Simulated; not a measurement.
**TaH+ (quartet): trial inputs and their diagnosis at distance Ta1–H2 = 3.228 Å**

2 inputs are run for TaH+ (quartet) as typed; the log has to tell whether the result can be used and what must change.

Method: the settings change from run to run; program: unnamed code, Gaussian basis.

34 further runs of the same task are left out: 25 for a known fault of the program, 8 that didn't finish, 1 set aside as unsound or not needed.

## Step 1: What is computed

The geometry derives from a PBE0/def2-TZVP stationary point (not a proven minimum). One bond is set to the value named and the two fragments are kept rigid. No spin-orbit coupling is included. Elements past krypton take def2 core potentials.

2 atoms, charge 1, spin multiplicity 4.

Atoms are counted from 1 here; the program's logs count them from 0.

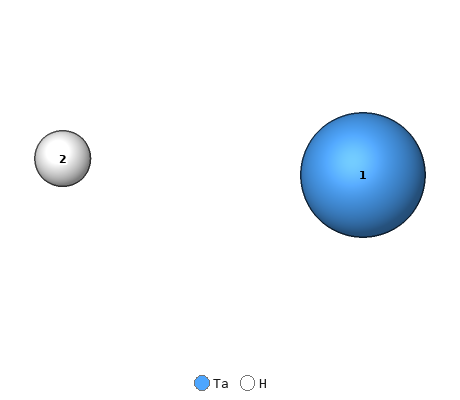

The geometry (tantalum blue, hydrogen white); atoms are numbered from 1 in the order of the file.

## Step 2: Attempt 1

Input file in.yaml:

```yaml
crystal:
  periodic: [false, false, false]
  atoms:
    - {symbol: Ta, position_ang: [0.000000, 0.000000, 0.000000]}
    - {symbol: H, position_ang: [0.000000, 0.000000, 3.228000]}
basis:
  gaussian: {orbitals: def2-SVPD}
total_charge: 1
magnetization: {spin_polarized: false, initial_magnetization: 3}
correlation: {method: fic_mrcisd_q, electrons: outside_noble_gas, active_space: {window: {electrons: 9, orbitals: 2}}}
accuracy: high
```

The run is started by

```bash
$ dft run in.yaml --threads 1 --pin off --events-out ev --progress --plain --max-ram 2393MiB
```

Standard output:

```text
Functional definition: HF
  name "HF"
  cite "Fock, Z. Phys. 61, 126 (1930) doi:10.1007/BF01340294"
  parent pbe
  exchange = exact_x
  correlation = 0
746 factors; integrals over basis functions are off by at most 3.3e-9 eV
mean field evaluation 1: about -1535.9818 eV, gradient 7.8e0 eV
mean field evaluation 2: about -1535.9835 eV, gradient 7.8e0 eV
mean field evaluation 4: about -1537.5948 eV, gradient 1.8e0 eV
mean field evaluation 8: about -1537.6551 eV, gradient 2.7e-1 eV
mean field evaluation 16: about -1537.6590 eV, gradient 3.0e-8 eV
mean field evaluation 32: about -1535.9818 eV, gradient 7.8e0 eV
mean field evaluation 64: about -1535.1997 eV, gradient 1.5e1 eV
mean field evaluation 96: about -1537.8125 eV, gradient 4.2e-9 eV
mean field evaluation 128: about -1537.8571 eV, gradient 8.7e-6 eV
mean field evaluation 160: about -1537.8622 eV, gradient 5.3e-2 eV
mean field evaluation 192: about -1537.7006 eV, gradient 5.0e-1 eV
mean field evaluation 224: about -1537.8720 eV, gradient 1.8e-1 eV
mean field evaluation 256: about -1536.9605 eV, gradient 1.5e0 eV
mean field evaluation 288: about -1537.8716 eV, gradient 9.5e-2 eV
mean field evaluation 320: about -1536.7720 eV, gradient 3.2e0 eV
mean field evaluation 352: about -1537.8599 eV, gradient 5.3e-2 eV
mean field evaluation 384: about -1537.6590 eV, gradient 9.4e-4 eV
mean field -1537.87197794 eV, -56.5157527821 hartree, gradient 3.7e-8 eV, S^2 3.750000; 23 other end points of the search recorded, 0 dependent functions left out
reference -1537.85711884 eV, -56.5152067204 hartree; 8, 5 occupied and 35, 38 virtual orbitals, 746 factors
Error: 9 electrons in 2 orbitals form no window around the highest filled level of the reference
```

It took 2.3 s on 1 thread of Arm Neoverse V2, shared host.

What is wrong: The run stopped with an error. The active window can't be built from these electrons and orbitals. Cure: choose counts that fit the spin, the electrons and the basis.

(Continued in part 2 of 2.)
